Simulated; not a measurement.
# Ti5H: geometry relaxation (part 1 of 2)

- system: Ti5H (slab, 6 atoms in the cell)
- method: DFT r2SCAN, scalar-relativistic, plane waves, PAW, no spin polarisation

The structure derives from an entry of the Crystallography Open Database. The input holds or restrains some coordinates. Forces given for the steps count only the free coordinates. It belongs to a series of runs on one base structure; here: H over the place (0/6, 2/6) of the surface cell, its height relaxed.

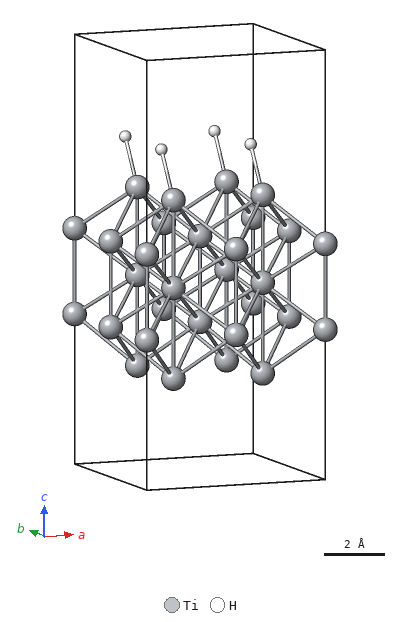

**Figure 1.** The structure as given in the input (ball-and-stick view of the 2 × 2 repeat of the cell, with the vacuum cut short, seen slightly off an axis). An atom can appear more than once, as a periodic image.

### Input
```yaml
crystal:
  lattice:
    - [3.2517897414, 0.0, 0.0]
    - [0.0, 3.2517897414, 0.0]
    - [0.0, 0.0, 25.5035794827]
  atoms:
    - { symbol: Ti, position: [0.5, 0.5, 0.3332865493] }
    - { symbol: Ti, position: [0.0, 0.0, 0.3970381835] }
    - { symbol: Ti, position: [0.5, 0.5, 0.4546167401] }
    - { symbol: Ti, position: [0.0, 0.0, 0.5118512294] }
    - { symbol: Ti, position: [0.5, 0.5, 0.572182928] }
    - { symbol: H, position: [0.5, 0.8333333333, 0.634135016] }
basis:
  ecutwfc: 500
kpoints:
  mp_grid: { grid: [9, 9, 1] }
hamiltonian:
  xc: r2scan
scf:
  occupations: { method: gaussian, width: 0.1 }
output:
  forces: true
  eigenvalues: true
  write_density: true
  write_potential: true
  elf: true
  volumetric_format: npy
relax:
  adjacent_minimum: "off"
  f_tol: 0.02
  max_steps: 25
  constraints: [{ sites: [0, 1, 2, 3, 4] }, { site: 5, fix: xy }]
efield:
  axis: 3
  dipole_correction: true
  ramp_width: 0.04
```

Launch command:
```bash
dft run input.yaml --threads 2 --pin off --max-ram 5120MiB --backend cpu --events-out ev --progress --plain --runs-dir out
```

### Log
```
Engine: dft, x86_64-unknown-linux-gnu
Pseudopotentials: kind: paw
Pseudopotential: Ti, paw, valence charge 12, recommended cutoff 500 eV (meta_gga), Ti.paw
Pseudopotential: H, paw, valence charge 1, recommended cutoff 500 eV (meta_gga), H.paw
Functional definition: r2SCAN
  parameter k0 = 0.174
  parameter k1 = 0.065
  parameter a1 = 4.9479
  exchange = r2scan_x(k0 = k0, k1 = k1, a1 = a1)
  correlation = r2scan_c
Crystal: 6 atoms, lattice volume = 269.678 Å³
Basis set: ecut = 500 eV, 6809 PW (Γ), exchange–correlation on 96×96×768 points (64 copies of the dense FFT grid, shifted against one another)
Bands: 37, of which v1, the nominal top of the filled ones, is band 31 counted from 1 (30 counted from 0)
Symmetry: 2 space group operations
Space group: Pm (ITA 6), of the structure as read, at distance tolerance 6.5e-5 Å
k-points: 25 of 81 (time reversal used)
Non-local potential: Ti, projectors of the file, l = 0: 3, l = 1: 2, l = 2: 3, l = 3: 1
Non-local potential: H, projectors of the file, l = 0: 2, l = 1: 1
PAW form: soft (Blöchl's): semilocal exchange-correlation on the pseudo side does not see the compensation charge
PAW frozen core: Ti, regenerated for the run's functional (the file was generated under x = pbe(κ = 0.804, μ = 0.2195149727645171), c = pbe(β = 0.06672455060314922))
PAW one-centre angular grid: Ti, 590 points (default); XC on 160 Gauss nodes
PAW one-centre angular grid: H, 302 points (default); XC on 160 Gauss nodes
Initial density: superposition of atomic densities (neutral atoms: chi_scale 0, normalization atom), corrected by the library's trained network
Initial wavefunctions: pseudopotential atomic-orbital guess
Functional: x = r2scan, c = r2scan; τ floored in thin density (d = 2e-4 eV/Å³)
SCF iter   1: F=—  HF=-12534.651589 eV  |F-HF|=—  |Δ(HF+E_count)|=         —  Δρ=1.23e-2  dr2=2.32e0  dr2_τ=6.28e-2  ethr=1.77e-3  p=-0.130 e·Å  D=-8.69e-2 V/Å  ΔV_dip=2.22 eV  dr2_dipole=8.55e-1  V_vac-E_F(+/−)=5.62/3.40 eV  ⟨swp⟩=9.1  Hψ=4489  notcnv=0
efield: sawtooth ramp at fractional position 0.9637 (placed from the atoms, in the widest stretch of the axis that holds none; the zero of the levels goes with the place), width 0.0400; the density the first Hamiltonian is built on has a dipole p = -0.130 e·Å; the dipole correction subtracts the counter field D = -8.69e-2 V/Å, which shifts the + side's vacuum level by +2.22 eV against the − side's; the planar-averaged density in the ramp window peaks in size at 2.0e-5 e/Å³
preconditioner: auto → LDOS  [metal: Δε(μ)=0.028 eV  Ē_g=2.492 eV  σ=0.100 eV  W_gap=0.16  n_scr=44 (ndim 8)  ℏωp=10.4 eV  f_vac=0.592  D(μ)=7.29/eV (n_scr^D=52)  β→1.0]
SCF iter   2: F=—  HF=-12534.743250 eV  |F-HF|=—  |Δ(HF+E_count)|=   9.17e-2  Δρ=1.09e-2  dr2=1.23e0  dr2_τ=3.48e-2  ethr=1.77e-3  p=-0.191 e·Å  D=-1.28e-1 V/Å  ΔV_dip=3.27 eV  dr2_dipole=2.94e-1  V_vac-E_F(+/−)=6.37/3.11 eV  ⟨swp⟩=3.8  Hψ=2192  notcnv=0  defer=21
SCF iter   3: F=—  HF=-12534.706352 eV  |F-HF|=—  |Δ(HF+E_count)|=   3.69e-2  Δρ=2.03e-3  dr2=2.07e-2  dr2_τ=7.22e-4  ethr=1.77e-3  p=-0.173 e·Å  D=-1.16e-1 V/Å  ΔV_dip=2.96 eV  dr2_dipole=4.12e-3  V_vac-E_F(+/−)=6.18/3.22 eV  ⟨swp⟩=2.4  Hψ=1190  notcnv=0  defer=21
SCF iter   4: F=—  HF=-12534.706225 eV  |F-HF|=—  |Δ(HF+E_count)|=   1.26e-4  Δρ=1.20e-3  dr2=1.20e-2  dr2_τ=3.60e-4  ethr=3.40e-5  p=-0.179 e·Å  D=-1.20e-1 V/Å  ΔV_dip=3.06 eV  dr2_dipole=1.58e-3  V_vac-E_F(+/−)=6.25/3.19 eV  ⟨swp⟩=2.9  Hψ=1383  notcnv=0  defer=20
SCF iter   5: F=—  HF=-12534.706063 eV  |F-HF|=—  |Δ(HF+E_count)|=   1.62e-4  Δρ=4.07e-4  dr2=1.23e-3  dr2_τ=2.75e-5  ethr=1.96e-5  p=-0.179 e·Å  D=-1.20e-1 V/Å  ΔV_dip=3.05 eV  dr2_dipole=2.57e-4  V_vac-E_F(+/−)=6.24/3.19 eV  ⟨swp⟩=1.8  Hψ=992  notcnv=0  defer=20
SCF iter   6: F=—  HF=-12534.706122 eV  |F-HF|=—  |Δ(HF+E_count)|=   5.93e-5  Δρ=1.03e-4  dr2=9.88e-5  dr2_τ=1.25e-6  ethr=2.01e-6  p=-0.178 e·Å  D=-1.20e-1 V/Å  ΔV_dip=3.05 eV  dr2_dipole=1.63e-5  V_vac-E_F(+/−)=6.24/3.19 eV  ⟨swp⟩=2.0  Hψ=1191  notcnv=0  defer=20
SCF iter   7: F=-12534.706125 eV  HF=-12534.706127 eV  |F-HF|=2.74e-6  |Δ(HF+E_count)|=   5.16e-6  Δρ=3.02e-5  dr2=4.61e-6  dr2_τ=9.92e-8  ethr=1.64e-8  p=-0.178 e·Å  D=-1.20e-1 V/Å  ΔV_dip=3.05 eV  dr2_dipole=5.68e-7  V_vac-E_F(+/−)=6.24/3.18 eV  ⟨swp⟩=19.4  Hψ=9328  notcnv=0
SCF 1 converged in 7 iterations: F = -12534.706125 eV  dr2 = 4.61e-6
  Residual-converged pass: ⟨swp⟩=1.0  Hψ=1025  notcnv=0  max |occ|·‖R‖ = 7.0e-9 eV (tolerance 1.0e-8 eV)  dr2=4.61e-6  dr2_τ=9.92e-8  dr2_onsite=2.25e-7  max |Δocc| = 6.5e-11
  greatest PAW one-centre occupation: 1.001 electrons in one spin orbital (limit 2), on the Ti atom at site 3 (counted from 0), in its partial waves of l = 1
relax step   1: F+E_penalty+E_count = -12534.70612470 eV  Δ(F+E_penalty+E_count) = +0.000e0 eV  max|allowed force component| = 1.018e0 eV/Å  Δτ_max = 0.0000 Å  (7 SCF iters, dr2 threshold 1.00e-5 eV, accepted)
Initial density: handed on by an earlier stage of this run
Initial wavefunctions: those handed on with the density
iter 1 solved again at ethr=4.96e-4 eV; its pass at ethr=3.10e-3 eV (dr2=3.03e-1 eV) is discarded
SCF iter   1: F=—  HF=-12534.823186 eV  |F-HF|=—  |Δ(HF+E_count)|=         —  Δρ=6.28e-3  dr2=3.26e-1  dr2_τ=6.95e-3  ethr=4.96e-4  p=-0.178 e·Å  D=-1.20e-1 V/Å  ΔV_dip=3.05 eV  dr2_dipole=3.73e-2  V_vac-E_F(+/−)=6.25/3.20 eV  ⟨swp⟩=1.6  Hψ=2910  notcnv=0  defer=18
efield: sawtooth ramp at fractional position 0.9637 (handed on by an earlier solve), width 0.0400; the density the first Hamiltonian is built on has a dipole p = -0.178 e·Å; the dipole correction subtracts the counter field D = -1.20e-1 V/Å, which shifts the + side's vacuum level by +3.05 eV against the − side's; the planar-averaged density in the ramp window peaks in size at 1.3e-6 e/Å³
preconditioner: auto → LDOS  [metal: Δε(μ)=0.046 eV  Ē_g=2.428 eV  σ=0.100 eV  W_gap=0.25  n_scr=44 (ndim 8)  ℏωp=10.4 eV  f_vac=0.596  D(μ)=7.74/eV (n_scr^D=54)  β→1.0]
SCF iter   2: F=—  HF=-12534.817867 eV  |F-HF|=—  |Δ(HF+E_count)|=   5.32e-3  Δρ=2.62e-3  dr2=4.88e-2  dr2_τ=3.35e-3  ethr=4.96e-4  p=-0.140 e·Å  D=-9.41e-2 V/Å  ΔV_dip=2.40 eV  dr2_dipole=6.41e-3  V_vac-E_F(+/−)=5.58/3.18 eV  ⟨swp⟩=2.4  Hψ=1327  notcnv=0  defer=18
SCF iter   3: F=—  HF=-12534.818122 eV  |F-HF|=—  |Δ(HF+E_count)|=   2.55e-4  Δρ=9.65e-4  dr2=6.46e-3  dr2_τ=1.98e-4  ethr=8.00e-5  p=-0.148 e·Å  D=-9.95e-2 V/Å  ΔV_dip=2.54 eV  dr2_dipole=5.60e-4  V_vac-E_F(+/−)=5.72/3.19 eV  ⟨swp⟩=2.6  Hψ=1291  notcnv=0  defer=17
SCF iter   4: F=—  HF=-12534.817881 eV  |F-HF|=—  |Δ(HF+E_count)|=   2.41e-4  Δρ=1.58e-4  dr2=3.17e-4  dr2_τ=1.41e-5  ethr=1.06e-5  p=-0.147 e·Å  D=-9.89e-2 V/Å  ΔV_dip=2.52 eV  dr2_dipole=8.29e-5  V_vac-E_F(+/−)=5.71/3.18 eV  ⟨swp⟩=2.5  Hψ=1187  notcnv=0  defer=17
SCF iter   5: F=—  HF=-12534.817908 eV  |F-HF|=—  |Δ(HF+E_count)|=   2.63e-5  Δρ=1.32e-4  dr2=1.07e-4  dr2_τ=3.24e-6  ethr=5.19e-7  p=-0.148 e·Å  D=-9.91e-2 V/Å  ΔV_dip=2.53 eV  dr2_dipole=4.54e-6  V_vac-E_F(+/−)=5.71/3.18 eV  ⟨swp⟩=2.7  Hψ=1237  notcnv=0  defer=17
SCF iter   6: F=-12534.817900 eV  HF=-12534.817906 eV  |F-HF|=6.38e-6  |Δ(HF+E_count)|=   1.46e-6  Δρ=3.44e-5  dr2=7.46e-6  dr2_τ=8.29e-8  ethr=1.06e-7  p=-0.148 e·Å  D=-9.92e-2 V/Å  ΔV_dip=2.53 eV  dr2_dipole=1.59e-7  V_vac-E_F(+/−)=5.71/3.18 eV  ⟨swp⟩=18.4  Hψ=9281  notcnv=0
SCF 2 converged in 6 iterations: F = -12534.817900 eV  dr2 = 7.46e-6
  Residual-converged pass: ⟨swp⟩=1.1  Hψ=1027  notcnv=0  max |occ|·‖R‖ = 7.1e-9 eV (tolerance 1.0e-8 eV)  dr2=7.46e-6  dr2_τ=8.29e-8  dr2_onsite=3.28e-7  max |Δocc| = 6.8e-11
relax step   2: F+E_penalty+E_count = -12534.81789983 eV  Δ(F+E_penalty+E_count) = -1.118e-1 eV  max|allowed force component| = 5.835e-2 eV/Å  Δτ_max = 0.1950 Å  (6 SCF iters, dr2 threshold 6.47e-5 eV, accepted)
SCF iter   1: F=—  HF=-12534.818185 eV  |F-HF|=—  |Δ(HF+E_count)|=         —  Δρ=3.46e-4  dr2=9.13e-4  dr2_τ=1.95e-5  ethr=1.11e-5  p=-0.148 e·Å  D=-9.92e-2 V/Å  ΔV_dip=2.53 eV  dr2_dipole=9.06e-5  V_vac-E_F(+/−)=5.71/3.18 eV  ⟨swp⟩=2.0  Hψ=1530  notcnv=0
efield: sawtooth ramp at fractional position 0.9637 (handed on by an earlier solve), width 0.0400; the density the first Hamiltonian is built on has a dipole p = -0.148 e·Å; the dipole correction subtracts the counter field D = -9.92e-2 V/Å, which shifts the + side's vacuum level by +2.53 eV against the − side's; the planar-averaged density in the ramp window peaks in size at 9.5e-7 e/Å³
preconditioner: auto → LDOS  [metal: Δε(μ)=0.039 eV  Ē_g=2.438 eV  σ=0.100 eV  W_gap=0.22  n_scr=44 (ndim 8)  ℏωp=10.4 eV  f_vac=0.597  D(μ)=8.01/eV (n_scr^D=62)  β→1.0]
SCF iter   2: F=—  HF=-12534.818049 eV  |F-HF|=—  |Δ(HF+E_count)|=   1.36e-4  Δρ=1.26e-4  dr2=9.78e-5  dr2_τ=9.41e-6  ethr=1.50e-6  p=-0.146 e·Å  D=-9.80e-2 V/Å  ΔV_dip=2.50 eV  dr2_dipole=1.58e-5  V_vac-E_F(+/−)=5.68/3.18 eV  ⟨swp⟩=2.0  Hψ=1357  notcnv=0
SCF iter   3: F=—  HF=-12534.818176 eV  |F-HF|=—  |Δ(HF+E_count)|=   1.27e-4  Δρ=5.03e-5  dr2=1.69e-5  dr2_τ=4.37e-7  ethr=1.60e-7  p=-0.146 e·Å  D=-9.81e-2 V/Å  ΔV_dip=2.50 eV  dr2_dipole=1.32e-6  V_vac-E_F(+/−)=5.69/3.18 eV  ⟨swp⟩=2.5  Hψ=1201  notcnv=0
SCF iter   4: F=—  HF=-12534.818176 eV  |F-HF|=—  |Δ(HF+E_count)|=   6.19e-7  Δρ=8.51e-6  dr2=8.15e-7  dr2_τ=3.99e-8  ethr=2.77e-8  p=-0.146 e·Å  D=-9.81e-2 V/Å  ΔV_dip=2.50 eV  dr2_dipole=2.02e-7  V_vac-E_F(+/−)=5.68/3.18 eV  ⟨swp⟩=2.4  Hψ=1182  notcnv=0
SCF iter   5: F=—  HF=-12534.818176 eV  |F-HF|=—  |Δ(HF+E_count)|=   6.58e-8  Δρ=6.55e-6  dr2=2.98e-7  dr2_τ=6.80e-9  ethr=1.64e-10  p=-0.146 e·Å  D=-9.81e-2 V/Å  ΔV_dip=2.50 eV  dr2_dipole=2.63e-8  V_vac-E_F(+/−)=5.68/3.18 eV  ⟨swp⟩=15.8  Hψ=7281  notcnv=0
SCF iter   6: F=-12534.818176 eV  HF=-12534.818176 eV  |F-HF|=2.87e-8  |Δ(HF+E_count)|=   1.14e-9  Δρ=2.21e-6  dr2=3.23e-8  dr2_τ=3.85e-10  ethr=1.64e-10  p=-0.146 e·Å  D=-9.81e-2 V/Å  ΔV_dip=2.50 eV  dr2_dipole=2.14e-9  V_vac-E_F(+/−)=5.68/3.18 eV  ⟨swp⟩=9.5  Hψ=6538  notcnv=0
SCF 3 converged in 6 iterations: F = -12534.818176 eV  dr2 = 3.23e-8
relax step   3: F+E_penalty+E_count = -12534.81817576 eV  Δ(F+E_penalty+E_count) = -2.759e-4 eV  max|allowed force component| = 3.301e-3 eV/Å  Δτ_max = 0.0089 Å  (6 SCF iters, accepted)
iter 1 solved again at ethr=5.32e-11 eV; its pass at ethr=3.10e-3 eV (dr2=3.24e-8 eV) is discarded
SCF iter   1: F=—  HF=-12534.818176 eV  |F-HF|=—  |Δ(HF+E_count)|=         —  Δρ=2.21e-6  dr2=3.23e-8  dr2_τ=3.85e-10  ethr=5.32e-11  p=-0.146 e·Å  D=-9.81e-2 V/Å  ΔV_dip=2.50 eV  dr2_dipole=2.14e-9  V_vac-E_F(+/−)=5.68/3.18 eV  ⟨swp⟩=1.0  Hψ=4400  notcnv=0
efield: sawtooth ramp at fractional position 0.9637 (kept from the solve that this one continues, or follows in the run), width 0.0400; the density the first Hamiltonian is built on has a dipole p = -0.146 e·Å; the dipole correction subtracts the counter field D = -9.81e-2 V/Å, which shifts the + side's vacuum level by +2.50 eV against the − side's; the planar-averaged density in the ramp window peaks in size at 9.2e-7 e/Å³
preconditioner: auto → LDOS  [metal: Δε(μ)=0.039 eV  Ē_g=2.438 eV  σ=0.100 eV  W_gap=0.22  n_scr=44 (ndim 8)  ℏωp=10.4 eV  f_vac=0.597  D(μ)=8.03/eV (n_scr^D=62)  β→1.0]
SCF iter   2: F=-12534.818176 eV  HF=-12534.818176 eV  |F-HF|=2.22e-9  |Δ(HF+E_count)|=  1.47e-10  Δρ=1.12e-6  dr2=4.35e-9  dr2_τ=6.35e-10  ethr=5.30e-11  p=-0.146 e·Å  D=-9.81e-2 V/Å  ΔV_dip=2.50 eV  dr2_dipole=1.29e-10  V_vac-E_F(+/−)=5.68/3.18 eV  ⟨swp⟩=10.1  Hψ=5709  notcnv=0
SCF 4 converged in 2 iterations: F = -12534.818176 eV  dr2 = 4.35e-9
```

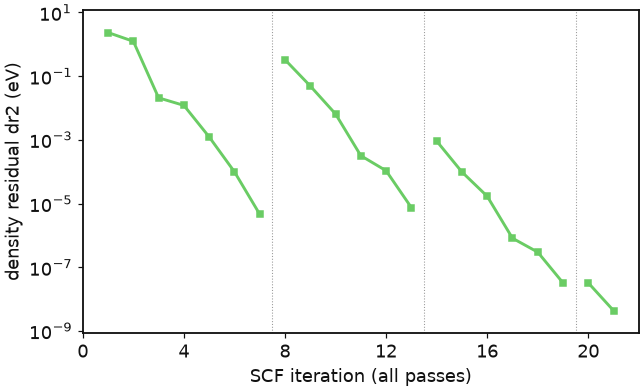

**Figure 2.** Convergence of the self-consistent field: density residual dr2 against the SCF iteration. Dotted lines part the SCF passes that the log prints in full.

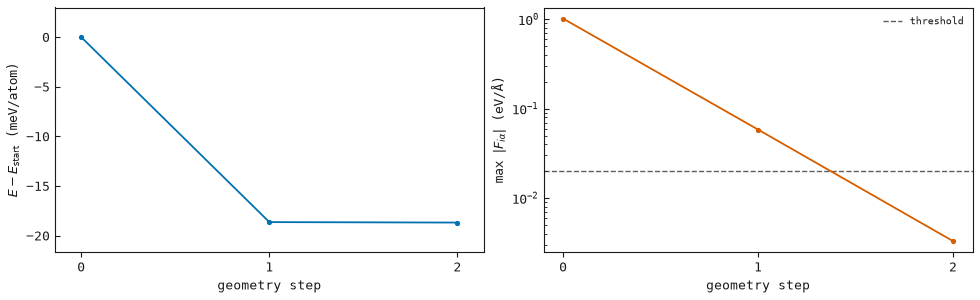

**Figure 3.** Progress of the restrained relaxation, step by step (the first geometry is step 0 here and step 1 in the log).

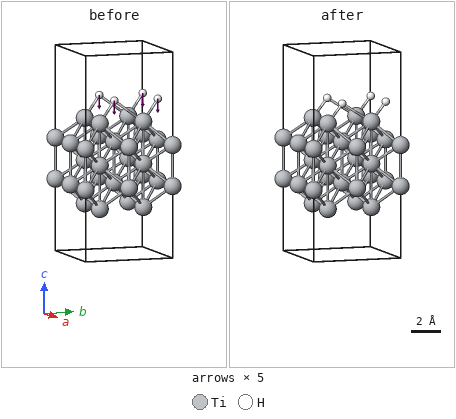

**Figure 4.** Before (left) and after (right) the restrained relaxation, at one scale (ball-and-stick view of the 2 × 2 repeat of the cell, with the vacuum cut short, seen slightly off an axis). The pink arrows give the displacements, magnified 5 times. H6 moves most: 0.20 Å. Ti stays in place. The lattice vectors keep their values. Distances before and after: Ti5–H6 1.916 → 1.752 Å. Among the angles that change: Ti5–H6–Ti5 88.4° → 95.8°. After 2 geometry steps the energy has fallen by 18.7 meV per atom. Largest force component: 1 eV/Å at the start, 0.0033 eV/Å at the end. (Atoms are counted from 1 in the order of the input.)

Cost: the r2SCAN relaxation behind this (6 atoms in its input) took 36 s of wall time on 2 threads of AMD EPYC 9R45 (Zen 5), with a peak memory of 1.1 GiB. The host was shared, and the program was a development build.
